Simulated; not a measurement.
# SiCO (triplet): the correlation ladder at a displaced geometry (v1), cc-pVDZ

Aim: climb from Hartree-Fock through coupled cluster for SiCO (triplet) at one geometry and basis, and see what each rung misses.

The runs use an electronic-structure code, Gaussian basis; cc-pVDZ, core rule «outside noble gas», up to 7 orbitals frozen.

Plan: UHF; CCSD(T) on ROHF; CCSD(T) on UHF; BCCD(T) on ROHF; CISD; CCSDT(Q) on ROHF; CCSDT(Q) on UHF.

25 further runs of the same task are left out: 3 for a known fault of the program, 8 that didn't finish, 14 set aside as unsound or not needed.

### 1 The system

The geometry is a PBE0/def2-TZVP stationary point (not a proven minimum) with its atoms shifted at random (size 0.040 Å).

3 atoms, charge 0, spin multiplicity 3.

Atoms are counted from 1 here; the program's logs count them from 0.

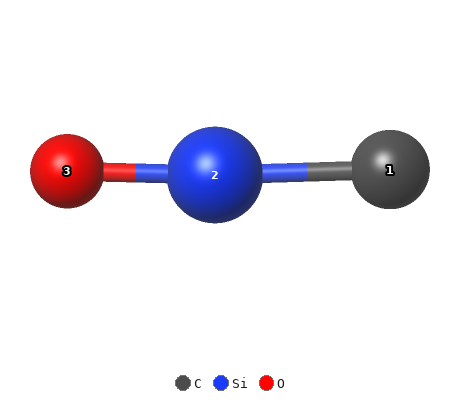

The geometry (carbon dark grey, silicon blue, oxygen red); atoms are numbered from 1 in the order of the file.

In the tables R marks a restricted open-shell determinant and U an unrestricted one; energies count from the table's Hartree-Fock row.

### 2 UHF

in.yaml

```yaml
crystal:
  periodic: [false, false, false]
  atoms:
    - {symbol: C, position_ang: [-0.015433, -0.009008, 1.748840]}
    - {symbol: Si, position_ang: [-0.016266, -0.025151, -0.098213]}
    - {symbol: O, position_ang: [0.031698, 0.034159, -1.650627]}
basis:
  gaussian: {orbitals: cc-pVDZ}
magnetization: {spin_polarized: true, initial_magnetization: 2}
hamiltonian: {xc: hf}
output: {orbitals: {seedname: orbitals}}
```

Run with:

```
dft run in.yaml --threads 1 --pin off --events-out ev --progress --plain --max-ram 2393MiB
```

The log of the run:

```text
Functional definition: HF
  name "HF"
  cite "Fock, Z. Phys. 61, 126 (1930) doi:10.1007/BF01340294"
  parent pbe
  exchange = exact_x
  correlation = 0
447 factors; integrals over basis functions are off by at most 7.6e-4 eV
mean field evaluation 1: about -10920.0698 eV, gradient 3.1e1 eV
mean field evaluation 2: about -10920.0742 eV, gradient 3.1e1 eV
mean field evaluation 4: about -10924.7459 eV, gradient 2.7e0 eV
mean field evaluation 8: about -10924.8411 eV, gradient 1.8e-1 eV
mean field evaluation 16: about -10921.7566 eV, gradient 7.9e-1 eV
mean field evaluation 32: about -10921.4912 eV, gradient 2.6e0 eV
mean field evaluation 64: about -10920.9461 eV, gradient 9.6e-1 eV
mean field -10924.84253876 eV, -401.4805581752 hartree, gradient 2.6e-5 eV, S^2 2.020629; 0 other end points of the search recorded, 0 dependent functions left out
reference -10924.84253876 eV, -401.4805581752 hartree; 15, 13 occupied and 31, 33 virtual orbitals, 447 factors
Total energy: -10924.84253876 eV, -401.4805581752 hartree
```

Run time: 0.69 s. Hardware: 1 thread of Arm Neoverse V2, shared host.

From the report: ⟨S²⟩ of the determinant 2.021 (pure triplet: 2.00).

### 3 CCSD(T) on ROHF

Edit in.yaml of step 2 so:

```diff
@@ -8,4 +8,3 @@
   gaussian: {orbitals: cc-pVDZ}
-magnetization: {spin_polarized: true, initial_magnetization: 2}
-hamiltonian: {xc: hf}
-output: {orbitals: {seedname: orbitals}}
+magnetization: {spin_polarized: false, initial_magnetization: 2}
+correlation: {method: ccsd_t, electrons: outside_noble_gas}
```

Same command.

The log of the run, cut to the lines that bear on the results:

```text
Functional definition: HF
  name "HF"
  cite "Fock, Z. Phys. 61, 126 (1930) doi:10.1007/BF01340294"
  parent pbe
[...]
447 factors; integrals over basis functions are off by at most 7.6e-4 eV
[...]
mean field -10924.72513222 eV, -401.4762435646 hartree, gradient 1.3e-6 eV, S^2 2.000000; 2 other end points of the search recorded, 0 dependent functions left out
[...]
determinant -10924.72513222 eV, -401.4762435646 hartree, with singles and doubles -10935.19680476 eV, -401.8610704322 hartree
determinant -10922.79431116 eV, -401.4052871991 hartree, with singles and doubles -10933.35796033 eV, -401.7934941461 hartree
determinant -10922.79306287 eV, -401.4052413252 hartree, with singles and doubles -10933.35672657 eV, -401.7934488060 hartree
7 core orbitals not correlated: weight in the atoms' cores, before any rotation towards them, 1.000 or more for the frozen orbitals, at most 0.000 for the correlated occupied ones
reference -10924.72513222 eV, -401.4762435646 hartree; 8, 6 occupied and 31, 33 virtual orbitals, 447 factors
second order -9.97199803 eV of doubles, -0.06617197 eV of singles
cycle   1  -10.47352133 eV  change   -1.8e-3 eV  update   3.9e-3
[...]
cycle  11  -10.47700040 eV  change   -1.7e-5 eV  update   9.8e-6
perturbative correction -0.53004349 eV, -0.0194787389 hartree
Total energy: -10935.73217611 eV, -401.8807449665 hartree
```

It took 3.2 s on 1 thread of Arm Neoverse V2, shared host.

From the report: correlation -11.0070 eV; T1 0.038; largest double amplitude 0.08.

### 4 CCSD(T) on UHF

Edit in.yaml of step 3 so:

```diff
@@ -8,3 +8,3 @@
   gaussian: {orbitals: cc-pVDZ}
-magnetization: {spin_polarized: false, initial_magnetization: 2}
+magnetization: {spin_polarized: true, initial_magnetization: 2}
 correlation: {method: ccsd_t, electrons: outside_noble_gas}
```

The command is unchanged.

The log of the run, cut to the lines that bear on the results:

```text
Functional definition: HF
  name "HF"
  cite "Fock, Z. Phys. 61, 126 (1930) doi:10.1007/BF01340294"
  parent pbe
[...]
447 factors; integrals over basis functions are off by at most 7.6e-4 eV
[...]
mean field -10924.84253876 eV, -401.4805581752 hartree, gradient 1.4e-6 eV, S^2 2.020629; 10 other end points of the search recorded, 0 dependent functions left out
determinant -10924.84253876 eV, -401.4805581752 hartree, with singles and doubles -10935.20371602 eV, -401.8613244166 hartree
determinant -10923.23458403 eV, -401.4214669289 hartree, with singles and doubles -10933.33879339 eV, -401.7927897740 hartree
determinant -10923.22538206 eV, -401.4211287626 hartree, with singles and doubles -10933.33042930 eV, -401.7924823991 hartree
determinant -10921.90137526 eV, -401.3724724103 hartree, with singles and doubles -10931.42812956 eV, -401.7225741731 hartree
determinant -10921.89469598 eV, -401.3722269512 hartree, with singles and doubles -10931.37723174 eV, -401.7207037128 hartree
7 core orbitals not correlated: weight in the atoms' cores, before any rotation towards them, 1.000 or more for the frozen orbitals, at most 0.000 for the correlated occupied ones
reference -10924.84253876 eV, -401.4805581752 hartree; 8, 6 occupied and 31, 33 virtual orbitals, 447 factors
second order -9.90559676 eV of doubles, -0.00000000 eV of singles
cycle   1  -10.36219483 eV  change   -1.0e-3 eV  update   2.9e-3
[...]
cycle  11  -10.36386042 eV  change   -1.5e-5 eV  update   1.0e-5
perturbative correction -0.52445906 eV, -0.0192735151 hartree
Total energy: -10935.73085824 eV, -401.8806965357 hartree
```

Run time: 8 s. Hardware: 1 thread of Arm Neoverse V2, shared host.

From the report: ⟨S²⟩ of the determinant 2.021 (pure triplet: 2.00); correlation -10.8883 eV; T1 0.036; largest double amplitude 0.08.

### 5 BCCD(T) on ROHF

Edit in.yaml of step 4 so:

```diff
@@ -8,3 +8,3 @@
   gaussian: {orbitals: cc-pVDZ}
-magnetization: {spin_polarized: true, initial_magnetization: 2}
-correlation: {method: ccsd_t, electrons: outside_noble_gas}
+magnetization: {spin_polarized: false, initial_magnetization: 2}
+correlation: {method: bccd_t, electrons: outside_noble_gas}
```

The command is unchanged.

The log of the run, cut to the lines that bear on the results:

```text
Functional definition: HF
  name "HF"
  cite "Fock, Z. Phys. 61, 126 (1930) doi:10.1007/BF01340294"
  parent pbe
[...]
447 factors; integrals over basis functions are off by at most 7.6e-4 eV
[...]
mean field -10924.72513222 eV, -401.4762435646 hartree, gradient 1.3e-6 eV, S^2 2.000000; 2 other end points of the search recorded, 0 dependent functions left out
[...]
determinant -10924.72513222 eV, -401.4762435646 hartree, with singles and doubles -10935.19680476 eV, -401.8610704322 hartree
determinant -10922.79431116 eV, -401.4052871991 hartree, with singles and doubles -10933.35796033 eV, -401.7934941461 hartree
determinant -10922.79306287 eV, -401.4052413252 hartree, with singles and doubles -10933.35672657 eV, -401.7934488060 hartree
7 core orbitals not correlated: weight in the atoms' cores, before any rotation towards them, 1.000 or more for the frozen orbitals, at most 0.000 for the correlated occupied ones
reference -10924.72513222 eV, -401.4762435646 hartree; 8, 6 occupied and 31, 33 virtual orbitals, 447 factors
second order -9.97199803 eV of doubles, -0.06617197 eV of singles
cycle   1  -10.35129691 eV  change    1.2e-1 eV  update   3.8e-2
[...]
cycle  13  -10.39475138 eV  change    4.0e-6 eV  update   1.7e-5
perturbative correction -0.61926703 eV, -0.0227576438 hartree
Total energy: -10935.73915064 eV, -401.8810012759 hartree
```

Run time: 3.6 s. Hardware: 1 thread of Arm Neoverse V2, shared host.

From the report: correlation -11.0140 eV; largest double amplitude 0.08.

### 6 CISD

Edit in.yaml of step 5 so:

```diff
@@ -9,2 +9,2 @@
 magnetization: {spin_polarized: false, initial_magnetization: 2}
-correlation: {method: bccd_t, electrons: outside_noble_gas}
+correlation: {active_space: {ras: {orbitals: [6, 2, 31], electrons: 14, max_holes: 2, max_particles: 2}, fixed_orbitals: true}}
```

Same command.

The log of the run:

```text
Functional definition: HF
  name "HF"
  cite "Fock, Z. Phys. 61, 126 (1930) doi:10.1007/BF01340294"
  parent pbe
  exchange = exact_x
  correlation = 0
447 factors; integrals over basis functions are off by at most 7.6e-4 eV
mean field evaluation 1: about -10919.6418 eV, gradient 4.4e1 eV
mean field evaluation 2: about -10919.6463 eV, gradient 4.4e1 eV
mean field evaluation 4: about -10923.3234 eV, gradient 1.7e1 eV
mean field evaluation 8: about -10924.7231 eV, gradient 5.6e-1 eV
mean field evaluation 16: about -10921.3202 eV, gradient 1.2e0 eV
mean field -10924.72513222 eV, -401.4762435646 hartree, gradient 1.3e-6 eV, S^2 2.000000; 0 other end points of the search recorded, 0 dependent functions left out
reference -10924.72513222 eV, -401.4762435646 hartree; 15, 13 occupied and 31, 33 virtual orbitals, 447 factors
state -10934.06598572 eV, -401.8195135990 hartree
Total energy: -10934.06598572 eV, -401.8195135990 hartree
```

It took 6 s on 1 thread of Arm Neoverse V2, shared host.

From the report: 151,326 determinants.

### 7 CCSDT(Q) on ROHF

Edit in.yaml of step 6 so:

```diff
@@ -9,2 +9,2 @@
 magnetization: {spin_polarized: false, initial_magnetization: 2}
-correlation: {active_space: {ras: {orbitals: [6, 2, 31], electrons: 14, max_holes: 2, max_particles: 2}, fixed_orbitals: true}}
+correlation: {method: ccsdt_q, electrons: outside_noble_gas}
```

Launched as before.

The log of the run, cut to the lines that bear on the results:

```text
Functional definition: HF
  name "HF"
  cite "Fock, Z. Phys. 61, 126 (1930) doi:10.1007/BF01340294"
  parent pbe
[...]
811 factors; integrals over basis functions are off by at most 1.5e-7 eV
[...]
mean field -10924.72523482 eV, -401.4762473351 hartree, gradient 1.3e-6 eV, S^2 2.000000; 2 other end points of the search recorded, 0 dependent functions left out
[...]
determinant -10924.72523482 eV, -401.4762473351 hartree, with singles and doubles -10935.19691756 eV, -401.8610745777 hartree
determinant -10922.79441820 eV, -401.4052911330 hartree, with singles and doubles -10933.35807282 eV, -401.7934982799 hartree
determinant -10922.79316989 eV, -401.4052452584 hartree, with singles and doubles -10933.35683960 eV, -401.7934529600 hartree
7 core orbitals not correlated: weight in the atoms' cores, before any rotation towards them, 1.000 or more for the frozen orbitals, at most 0.000 for the correlated occupied ones
reference -10924.72523482 eV, -401.4762473351 hartree; 8, 6 occupied and 31, 33 virtual orbitals, 811 factors
second order -9.97201755 eV of doubles, -0.06617158 eV of singles
cycle   1  -9.81002934 eV  change    2.3e-1 eV  update   1.8e-1
[...]
cycle  28  -11.06312496 eV  change    7.6e-7 eV  update   7.7e-7
perturbative correction -0.05688237 eV, -0.0020903885 hartree
Total energy: -10935.84524215 eV, -401.8849000670 hartree
```

It took 55 s on 1 thread of Arm Neoverse V2, shared host; peak memory 0.71 GiB.

From the report: correlation -11.1200 eV; T1 0.041; largest double amplitude 0.10.

### 8 CCSDT(Q) on UHF

Edit in.yaml of step 7 so:

```diff
@@ -8,3 +8,3 @@
   gaussian: {orbitals: cc-pVDZ}
-magnetization: {spin_polarized: false, initial_magnetization: 2}
+magnetization: {spin_polarized: true, initial_magnetization: 2}
 correlation: {method: ccsdt_q, electrons: outside_noble_gas}
```

The command is unchanged.

The log of the run, cut to the lines that bear on the results:

```text
Functional definition: HF
  name "HF"
  cite "Fock, Z. Phys. 61, 126 (1930) doi:10.1007/BF01340294"
  parent pbe
[...]
811 factors; integrals over basis functions are off by at most 1.5e-7 eV
[...]
mean field -10924.84264072 eV, -401.4805619221 hartree, gradient 1.4e-6 eV, S^2 2.020629; 10 other end points of the search recorded, 0 dependent functions left out
determinant -10924.84264072 eV, -401.4805619221 hartree, with singles and doubles -10935.20382882 eV, -401.8613285618 hartree
determinant -10923.23469111 eV, -401.4214708639 hartree, with singles and doubles -10933.33890527 eV, -401.7927938855 hartree
determinant -10923.22548908 eV, -401.4211326955 hartree, with singles and doubles -10933.33054143 eV, -401.7924865198 hartree
determinant -10921.90148635 eV, -401.3724764926 hartree, with singles and doubles -10931.42825796 eV, -401.7225788916 hartree
determinant -10921.89480712 eV, -401.3722310354 hartree, with singles and doubles -10931.37736543 eV, -401.7207086260 hartree
7 core orbitals not correlated: weight in the atoms' cores, before any rotation towards them, 1.000 or more for the frozen orbitals, at most 0.000 for the correlated occupied ones
reference -10924.84264072 eV, -401.4805619221 hartree; 8, 6 occupied and 31, 33 virtual orbitals, 811 factors
second order -9.90561565 eV of doubles, -0.00000000 eV of singles
cycle   1  -9.69344637 eV  change    2.1e-1 eV  update   1.8e-1
[...]
cycle  26  -10.94586220 eV  change   -3.5e-7 eV  update   1.2e-6
perturbative correction -0.08449015 eV, -0.0031049558 hartree
Total energy: -10935.87299306 eV, -401.8859198942 hartree
```

Run time: 53 s. Hardware: 1 thread of Arm Neoverse V2, shared host; peak memory 0.52 GiB.

From the report: ⟨S²⟩ of the determinant 2.021 (pure triplet: 2.00); correlation -11.0304 eV; T1 0.038; largest double amplitude 0.09.

### 9 The ladder

No level here is safe as a reference; RCCSDT(Q) serves as a yardstick only. Rows without a time come out of other runs: HF, MP2 and CCSD of CCSD(T), CCSDT of CCSDT(Q).

Differences are taken before rounding.

```tsv
method	energy from the lowest RHF (meV)	from RCCSDT(Q) (meV)	time
RHF	0.0	+11120.1	
UHF	-117.4	+11002.7	
RMP2	-10038.2	+1081.9	
UMP2	-10023.0	+1097.1	
CISD	-9340.9	+1779.3	6 s
RCCSD	-10477.0	+643.1	
UCCSD	-10481.3	+638.8	
RCCSD(T)	-11007.0	+113.1	3.2 s
UCCSD(T)	-11005.7	+114.4	8 s
BCCD(T)	-11014.0	+106.1	3.6 s
RCCSDT	-11063.2	+56.9	
UCCSDT	-11063.4	+56.7	
RCCSDT(Q)	-11120.1	0	55 s
UCCSDT(Q)	-11147.9	-27.8	53 s
```

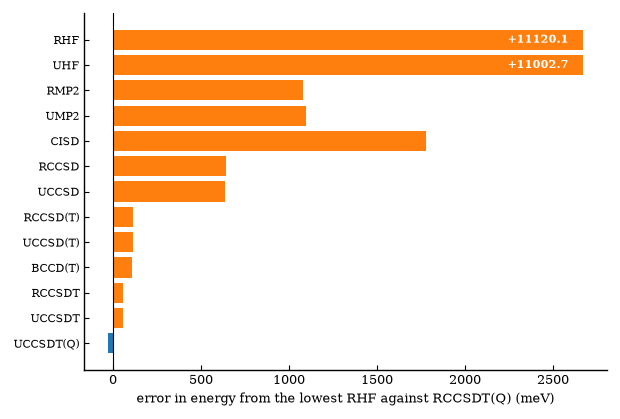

Error of each method against RCCSDT(Q). Bars with a number in them are cut short.

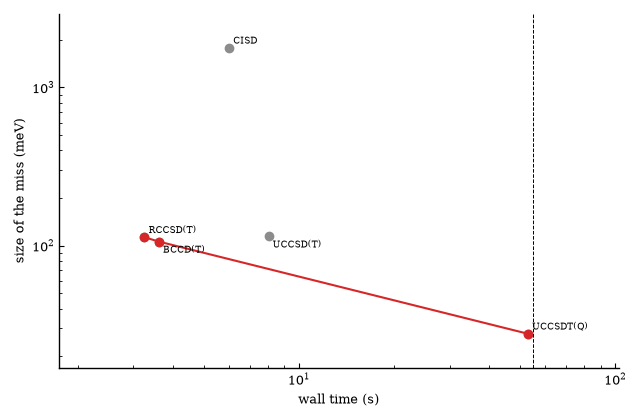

Accuracy for the time spent; red marks the levels that beat every quicker one drawn (of those quicker than the yardstick), and the dashed line is the time of RCCSDT(Q). Times are from a shared host.

### 10 Outcome

```
                      quantity        value
RCCSDT(Q) below the RHF energy  -11.1201 eV
           RMP2 from RCCSDT(Q)  +1081.9 meV
           UMP2 from RCCSDT(Q)  +1097.1 meV
          RCCSD from RCCSDT(Q)   +643.1 meV
       RCCSD(T) from RCCSDT(Q)   +113.1 meV
       UCCSD(T) from RCCSDT(Q)   +114.4 meV
      UCCSDT(Q) from RCCSDT(Q)    -27.8 meV
                 T1 diagnostic        0.038
```

In words: RCCSD(T) lands +113.1 meV from the yardstick (1.0 % of the correlation energy).
